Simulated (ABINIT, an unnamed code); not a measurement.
# A GW chain in ABINIT: LiF (Griceite), part 2 of 2

Wanted: ground state, empty states, screening and self-energy for LiF (Griceite).

ABINIT 10.8.3.22 (patched build); LDA and many-body steps on it, plane waves. Known limits of the many-body steps: not at the basis limit.

So far. Step 2 (Ground state): The gap is direct, at Γ. Step 3 (Bands along the symmetry lines): The gap is 8.863 eV, −0.001 eV from the run before at this level.

### 4. Empty states on the mesh, 6×6×6 mesh, 57 bands

Level of this step: DFT, LDA, plane waves, norm-conserving pseudopotentials (ABINIT).

The sums over transitions need many empty states on a uniform mesh; this step solves for them.

Input file run.abi:

```
acell 3*1.0 Angstrom
rprim 
  0.000000000000 2.014000000000 2.014000000000
  2.014000000000 0.000000000000 2.014000000000
  2.014000000000 2.014000000000 -0.000000000000
ntypat 2
znucl 3 9
natom 2
typat 1 2
xred 
  0.000000000000 0.000000000000 0.000000000000
  0.500000000000 0.500000000000 0.500000000000
pp_dirpath "pseudos"
pseudos "Li.upf, F.upf"
ecut 36
ngkpt 6 6 6
nshiftk 1
shiftk 0 0 0
kptopt 1
chksymbreak 0
iscf -2
irdden 1
istwfk *1
nband 57
nbdbuf 4
tolwfr 1e-09
nstep 60
prtvol 0
indata_prefix "in"
outdata_prefix "out"
tmpdata_prefix "tmp"
```

Run with:

```bash
$ abinit run.abi > log
```

Numbers of over 12 decimals in the logs are rounded to 6 here.

The program printed:

```text
.Version 10.8.3.22 of ABINIT. v10.8.2 released Aug 2026.

 Symmetries : space group Fm -3 m (#225); Bravais cF (face-center cubic)
[... echo of the input left out ...]
== DATASET  1 ==================================================================
-   mpi_nproc: 1, omp_nthreads: -1 (-1 if OMP is not activated)

--- !DatasetInfo
iteration_state: {dtset: 1, }
dimensions: {natom: 2, nkpt: 16, mband: 57, nsppol: 1, nspinor: 1, nspden: 1, mpw: 1158, }
cutoff_energies: {ecut:  36.0, pawecutdg:  -1.0, }
electrons: {nelect:   1.00000000E+01, charge:   0.00000000E+00, occopt:   1.00000000E+00, tsmear:   1.00000000E-02, }

 Real(R)+Recip(G) space primitive vectors, cartesian coordinates (Bohr,Bohr^-1):
 R(1)=  0.0000000  3.8059084  3.8059084  G(1)= -0.1313747  0.1313747  0.1313747
 R(2)=  3.8059084  0.0000000  3.8059084  G(2)=  0.1313747 -0.1313747  0.1313747
 R(3)=  3.8059084  3.8059084  0.0000000  G(3)=  0.1313747  0.1313747 -0.1313747
 Unit cell volume ucvol=  1.1025670E+02 bohr^3
 Angles (23,13,12)=  6.00000000E+01  6.00000000E+01  6.00000000E+01 degrees

 getcut: wavevector=  0.0000  0.0000  0.0000  ngfft=  30  30  30
         ecut(hartree)=     36.000   => boxcut(ratio)=   2.06592

--- Pseudopotential description ------------------------------------------------
- Li Generated using ONCVPSP code by D. R. Hamann
-  3.00000   3.00000  180309                  znucl, zion, pspdat
12 -1012 1 -1 1944                            pspcod,pspxc,lmax,lloc,mmax
     nproj     2     2     0
  pspatm : epsatm=    2.61415252
         --- l  ekb(1:nproj) -->
             0   -4.854561   -1.448487
             1   -2.179236   -0.444438
 pspatm: atomic psp has been read  and splines computed

- F Generated using ONCVPSP code by D. R. Hamann
-  9.00000   7.00000  201202                  znucl, zion, pspdat
12 -1012 2 -1 824                             pspcod,pspxc,lmax,lloc,mmax
     nproj     2     2     1
  pspatm : epsatm=    4.94580260
         --- l  ekb(1:nproj) -->
             0    6.487052    1.061847
[...]
2   -2.364936
 pspatm: atomic psp has been read  and splines computed

--------------------------------------------------------------------------------

================================================================================
 prteigrs : about to open file out_EIG
 Non-SCF case, kpt    1 (  0.00000  0.00000  0.00000), residuals and eigenvalues=
  7.73E-10  8.71E-11  1.53E-10  1.31E-10  5.75E-10  7.59E-10  6.60E-11  4.49E-10
  6.48E-10  5.11E-11  1.21E-10  1.39E-10  5.43E-11  2.38E-10  9.53E-10  7.74E-11
  4.78E-11  7.36E-11  3.55E-10  4.08E-11  6.98E-11  4.16E-10  6.44E-11  4.52E-11
[...]
5.27E-05
 -1.5084E+00 -7.6724E-01 -5.0181E-02 -5.0181E-02 -5.0181E-02  2.7557E-01
  8.1338E-01  8.1338E-01  8.1338E-01  8.3141E-01  8.3141E-01  8.3141E-01
  9.3882E-01  1.0968E+00  1.0968E+00  1.5889E+00  1.5889E+00  1.5889E+00
[...]
3.5314E+00  3.5314E+00  3.5314E+00  3.5531E+00  3.5947E+00  3.5947E+00
  3.5947E+00  3.6228E+00  3.6228E+00  3.6228E+00  3.6410E+00  3.6410E+00
[...]
prteigrs : prtvol=0 or 1, do not print more k-points.

--- !ResultsGS
iteration_state: {dtset: 1, }
comment   : Summary of ground state results
lattice_vectors:
- [  0.0000000,   3.8059084,   3.8059084, ]
- [  3.8059084,   0.0000000,   3.8059084, ]
- [  3.8059084,   3.8059084,  -0.0000000, ]
lattice_lengths: [   5.38237,    5.38237,    5.38237, ]
lattice_angles: [ 60.000,  60.000,  60.000, ] # degrees, (23, 13, 12)
lattice_volume:   1.1025670E+02
convergence: {deltae:  0.000E+00, res2:  0.000E+00, residm:  9.946E-10, diffor:  0.000E+00, }
etotal    :  -3.18299821E+01
entropy   :   0.00000000E+00
fermie    :  -5.01817454E-02
cartesian_stress_tensor: null
pressure_GPa: null
xred      :
- [  0.0000E+00,   0.0000E+00,   0.0000E+00, Li]
- [  5.0000E-01,   5.0000E-01,   5.0000E-01,  F]
cartesian_forces: null
force_length_stats: {min: null, max: null, mean: null, }

 Integrated electronic density in atomic spheres:
 ------------------------------------------------
 Atom  Sphere_radius  Integrated_density
[...]
================================================================================

 ----iterations are completed or convergence reached----

 Mean square residual over all n,k,spin=   32.217E-11; max=  99.461E-11
 reduced coordinates (array xred) for    2 atoms
       0.000000000000      0.000000000000      0.000000000000
       0.500000000000      0.500000000000      0.500000000000

 cartesian coordinates (angstrom) at end:
    1      0.000000     0.000000     0.000000
    2      2.014000     2.014000     2.014000
 length scales=  1.889726125908  1.889726125908  1.889726125908 bohr
              =  1.000000000000  1.000000000000  1.000000000000 angstroms
 prteigrs : about to open file out_EIG
 Eigenvalues (hartree) for nkpt=  16  k points:
 kpt#   1, nband= 57, wtk=  0.00463, kpt=  0.0000  0.0000  0.0000 (reduced coord)
[...]
3.49456    3.49456    3.53143    3.53143    3.53143    3.55308    3.59466    3.59466
   3.59466    3.62276    3.62276    3.62276    3.64098    3.64098    3.66344    3.75258
   3.75272
 prteigrs : prtvol=0 or 1, do not print more k-points.

== END DATASET(S) ==============================================================
================================================================================

 -outvars: echo values of variables after computation  --------
            nband          57
             nkpt          16
          spgroup         225
 [... the other variables as echoed above ...]

 Calculation completed.
```

Numbers from this step:

```
gap                                                           : 8.864 eV
k of the valence top                                          : 0, 0, 0
k of the conduction bottom                                    : 0, 0, 0
least direct gap                                              : 8.864 eV
k points computed                                             : 16
lowest point of the top converged band, above the valence top : 100.4416 eV
```

On this mesh the gap is 8.864 eV.

### 5. Screening, 6×6×6 mesh, 53 bands, screening to 217.7 eV

The RPA dielectric matrix is built and inverted for each q.

This step: RPA screening on LDA, plane waves, norm-conserving pseudopotentials.

Edit run.abi of step 4 so:

```diff
@@ -20,10 +20,11 @@
 chksymbreak 0
-iscf -2
-irdden 1
 istwfk *1
-nband 57
-nbdbuf 4
-tolwfr 1e-09
-nstep 60
-prtvol 0
+occopt 1
+irdwfk 1
+optdriver 3
+nband 53
+ecuteps 8
+inclvkb 2
+awtr 1
+symchi 1
 indata_prefix "in"
```

Run with:

```bash
$ abinit run.abi > log
```

The program printed:

```text
.Version 10.8.3.22 of ABINIT. v10.8.2 released Aug 2026.

 Symmetries : space group Fm -3 m (#225); Bravais cF (face-center cubic)
[... echo of the input left out ...]
== DATASET  1 ==================================================================
-   mpi_nproc: 1, omp_nthreads: -1 (-1 if OMP is not activated)

--- !DatasetInfo
iteration_state: {dtset: 1, }
dimensions: {natom: 2, nkpt: 16, mband: 53, nsppol: 1, nspinor: 1, nspden: 1, mpw: 1158, }
cutoff_energies: {ecut:  36.0, pawecutdg:  -1.0, }
electrons: {nelect:   1.00000000E+01, charge:   0.00000000E+00, occopt:   1.00000000E+00, tsmear:   1.00000000E-02, }

 SCREENING: Calculation of the susceptibility and dielectric matrices

 Based on a program developped by R.W. Godby, V. Olevano, G. Onida, and L. Reining.
 Incorporated in ABINIT by V. Olevano, G.-M. Rignanese, and M. Torrent.
.Using double precision arithmetic ; gwpc =  8

[... cell and pseudopotentials left out ...]
--------------------------------------------------------------------------------

 ==== K-mesh for the wavefunctions ====
 Number of points in the irreducible wedge :    16
[... list of points left out ...]
 Together with 48 symmetry operations and time-reversal symmetry
 yields   216 points in the full Brillouin Zone.

 ==== Q-mesh for the screening function ====
 Number of points in the irreducible wedge :    16
[... list of points left out ...]
 Together with 48 symmetry operations and time-reversal symmetry
 yields   216 points in the full Brillouin Zone.

 setmesh: FFT mesh size selected  =    24x   24x   24
          total number of points  =        13824

 vcoul_init : cutoff-mode = AUXILIARY_FUNCTION
 q-points for optical limit:   1
     1)      0.000010    0.000020    0.000030

- screening: taking advantage of time-reversal symmetry
- Maximum band index for partially occupied states nbvw = 5
- Remaining bands to be divided among processors   nbcw = 48
- Number of bands treated by each node ~48

 Number of electrons calculated from density =   10.0000; Expected =   10.0000
 average of density, n =  0.090697
 r_s =    1.3807
 omega_plasma =   29.0505 [eV]

 calculating chi0 at frequencies [eV] :
  1    0.000000E+00    0.000000E+00
  2    0.000000E+00    2.905047E+01

--------------------------------------------------------------------------------
  q-point number  1        q = ( 0.000000, 0.000000, 0.000000) [r.l.u.]
--------------------------------------------------------------------------------
[... chi0 elements left out ...]
 For q-point:  0.000010 0.000020 0.000030
  dielectric constant =   2.0235
  dielectric constant without local fields =   2.1346

  Average fulfillment of the sum rule on Im[epsilon] for q-point    1 :     64.23  [%]
[... wings left out ...]
  q-point number  2        q = ( 0.166667, 0.000000, 0.000000) [r.l.u.]
--------------------------------------------------------------------------------
[... chi0 elements left out ...]
  Average fulfillment of the sum rule on Im[epsilon] for q-point    2 :     83.30  [%]

 [... 14 further q-points ...]
```

This step gave:

```yaml
eps_infinity_with_local_fields_on_this_mesh_along_the_program_s_q_direction: 2.023
the_same_without_local_fields: 2.135
plasma_frequency: 29.05 eV
plane_waves_in_the_screening_matrix: 113
```

Local fields lower ε∞ by 5 %.

### 6. Self-energy, 6×6×6 mesh, 53 bands, screening to 217.7 eV

The self-energy is evaluated for the states that the input lists, and the levels follow from it, in one-shot runs by the linearised quasiparticle equation.

This step: G0W0 on LDA, plane waves, norm-conserving pseudopotentials.

Edit run.abi of step 5 so:

```diff
@@ -23,8 +23,15 @@
 irdwfk 1
-optdriver 3
+optdriver 4
 nband 53
+gwcalctyp 0
+ecutsigx 36
+symsigma 1
+nkptgw 1
+kptgw 
+  0.0000000000 0.0000000000 0.0000000000
+bdgw 
+  3 9
 ecuteps 8
-inclvkb 2
-awtr 1
-symchi 1
+irdscr 1
+ppmodel 1
 indata_prefix "in"
```

Run with:

```bash
$ abinit run.abi > log
```

The program printed:

```text
.Version 10.8.3.22 of ABINIT. v10.8.2 released Aug 2026.

 Symmetries : space group Fm -3 m (#225); Bravais cF (face-center cubic)
[... echo of the input left out ...]
== DATASET  1 ==================================================================
-   mpi_nproc: 1, omp_nthreads: -1 (-1 if OMP is not activated)

--- !DatasetInfo
iteration_state: {dtset: 1, }
dimensions: {natom: 2, nkpt: 16, mband: 53, nsppol: 1, nspinor: 1, nspden: 1, mpw: 1158, }
cutoff_energies: {ecut:  36.0, pawecutdg:  -1.0, }
electrons: {nelect:   1.00000000E+01, charge:   0.00000000E+00, occopt:   1.00000000E+00, tsmear:   1.00000000E-02, }

 SIGMA: Calculation of the GW corrections

 Based on a program developped by R.W. Godby, V. Olevano, G. Onida, and L. Reining.
 Incorporated in ABINIT by V. Olevano, G.-M. Rignanese, and M. Torrent.
.Using double precision arithmetic ; gwpc =  8

[... cell and pseudopotentials left out ...]
--------------------------------------------------------------------------------

 ==== K-mesh for the wavefunctions ====
 Number of points in the irreducible wedge :    16
[... list of points left out ...]
 Together with 48 symmetry operations and time-reversal symmetry
 yields   216 points in the full Brillouin Zone.

 ==== Q-mesh for screening function ====
 Number of points in the irreducible wedge :    16
[... list of points left out ...]
 Together with 48 symmetry operations and time-reversal symmetry
 yields   216 points in the full Brillouin Zone.

 vcoul_init : cutoff-mode = AUXILIARY_FUNCTION
 q-points for optical limit:   1
     1)      0.000010    0.000020    0.000030
 setmesh: FFT mesh size selected  =    30x   30x   30
          total number of points  =        27000

 Number of electrons calculated from density =   10.0000; Expected =   10.0000
 average of density, n =  0.090697
 r_s =    1.3807
 omega_plasma =   29.0505 [eV]

 === KS Band Gaps ===
  >>>> For spin  1
   Minimum direct gap =   8.8641 [eV], located at k-point      :   0.0000  0.0000  0.0000
   Fundamental gap    =   8.8641 [eV], Top of valence bands at :   0.0000  0.0000  0.0000
                                       Bottom of conduction at :   0.0000  0.0000  0.0000
 SIGMA fundamental parameters:
 PLASMON POLE MODEL  1
 number of plane-waves for SigmaX                 1139
 number of plane-waves for SigmaC and W            113
 number of plane-waves for wavefunctions          1139
 number of bands                                    53
 number of independent spin polarizations            1
 number of spinorial components                      1
 number of k-points in IBZ                          16
 number of q-points in IBZ                          16
 number of symmetry operations                      48
 number of k-points in BZ                          216
 number of q-points in BZ                          216
 number of frequencies for dSigma/dE                 9
 frequency step for dSigma/dE [eV]                0.25
 number of omega for Sigma on real axis              0
 max omega for Sigma on real axis  [eV]           0.00
 zcut for avoiding poles [eV]                     0.10

 EPSILON^-1 parameters (SCR file):
 dimension of the eps^-1 matrix on file            113
 dimension of the eps^-1 matrix used               113
 number of plane-waves for wavefunctions          1139
 number of bands                                    53
 number of q-points in IBZ                          16
 number of frequencies                               2
 number of real frequencies                          1
 number of imag frequencies                          1

 matrix elements of self-energy operator (all in [eV])

 Perturbative Calculation

--- !SelfEnergy_ee
iteration_state: {dtset: 1, }
kpoint     : [   0.000,    0.000,    0.000, ]
spin       : 1
KS_gap     :    8.864
QP_gap     :   13.584
Delta_QP_KS:    4.720
data: !SigmaeeData |
     Band     E0 <VxcDFT>   SigX SigC(E0)      Z dSigC/dE  Sig(E)    E-E0       E
        3  -1.366 -22.703 -30.606   4.716   0.825  -0.213 -25.331  -2.628  -3.994
        4  -1.366 -22.703 -30.606   4.716   0.825  -0.213 -25.331  -2.628  -3.994
        5  -1.366 -22.703 -30.606   4.716   0.825  -0.213 -25.331  -2.628  -3.994
        6   7.499 -12.219  -6.791  -3.071   0.888  -0.126 -10.127   2.092   9.590
        7  22.133 -10.804  -3.125  -4.114   0.874  -0.145  -7.690   3.114  25.247
        8  22.133 -10.804  -3.125  -4.114   0.874  -0.145  -7.690   3.114  25.247
        9  22.133 -10.804  -3.125  -4.114   0.874  -0.145  -7.690   3.114  25.247

== END DATASET(S) ==============================================================
================================================================================

 -outvars: echo values of variables after computation  --------
           etotal      0.0000000000E+00
            nband          53
             nkpt          16
          spgroup         225
 [... the other variables as echoed above ...]

 Calculation completed.
```

Numbers from this step:

* G0W0 gap on the points computed: 13.58 eV
* starting gap on the mesh: 8.864 eV
* k of the valence top: 0, 0, 0
* k of the conduction bottom: 0, 0, 0
* Z at the valence top: 0.825
* Z at the conduction bottom: 0.888
* least direct G0W0 gap on the computed points: 13.58 eV

The gap on the mesh goes from 8.86 eV to 13.58 eV, a correction of +4.72 eV.

Limits: finite bands, cutoff and mesh. v1 is the top filled band, c1 the lowest empty one. Levels before and after the correction, in eV, zero at the valence-band top of each column:

|  | conduction bottom | valence top |
| --- | --- | --- |
| Kohn-Sham | 8.86 | 0.00 |
| G0W0 | 13.58 | 0.00 |

|  | level | energy (eV) |
| --- | --- | --- |
| Kohn-Sham | Γ v3-v1 | 0.000 |
| Kohn-Sham | Γ c1 | 8.864 |
| Kohn-Sham | Γ c2-c4 | 23.499 |
| G0W0 | Γ v3-v1 | 0.000 |
| G0W0 | Γ c1 | 13.584 |
| G0W0 | Γ c2-c4 | 29.241 |

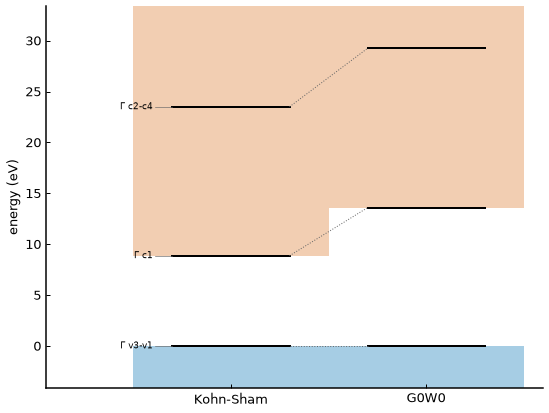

Levels before and after the correction. Shaded: valence and conduction bands.

### 8. What came out

```json
{
  "LDA gap": "8.86 eV, indirect (only 1 meV under the direct gap)",
  "G0W0 gap on the mesh": "13.58 eV",
  "GW settings": "6×6×6 mesh, 53 bands, screening to 217.7 eV, Godby-Needs plasmon pole",
  "known limits": "not at the basis limit"
}
```

**Reading.** G0W0 moves the gap on the mesh from 8.86 eV to 13.58 eV (+4.72 eV), with Z of 0.82 and 0.89 at the edges. Local fields lower the RPA ε∞ on this mesh from 2.13 to 2.02. Only 1 of the mesh's irreducible points was corrected, so a valley elsewhere could overtake. The dearest step here is «screening». Bands and cutoff are finite, so the gap is not at the basis limit. The miss can reach some tenths of an eV and take either sign; the mesh is an error of its own. In the G0W0 run levels were corrected at 1 k point alone, so a gap called «on the mesh» is the least over those, and an edge elsewhere would be missed.

[Paths, hosts, dates, memory and timing lines, banners, echoed tables and standing remarks are left out of the program output.]

[Logs are printed without paths, hosts, clocks, repeated set-up lines and the standing remarks that a program may print on its own settings, such as how far it seeks lower states.]

[Runs of the session that timed out or met a known fault of the program may be left out.]

[Hosts, paths, dates, database ids (printed as entryN), source tags and the programs' standing remarks are cut or masked in the printed files.]

[G0W0 gaps are taken among the corrected bands and points alone; a level outside them can change the order at an edge.]

[Where the unnamed code stands beside ABINIT at settings called matched, ABINIT's density can come from a denser mesh and the files from another edition; pairs whose starting gaps differed by over 0.03 eV were left out, so agreement reads better than it is.]
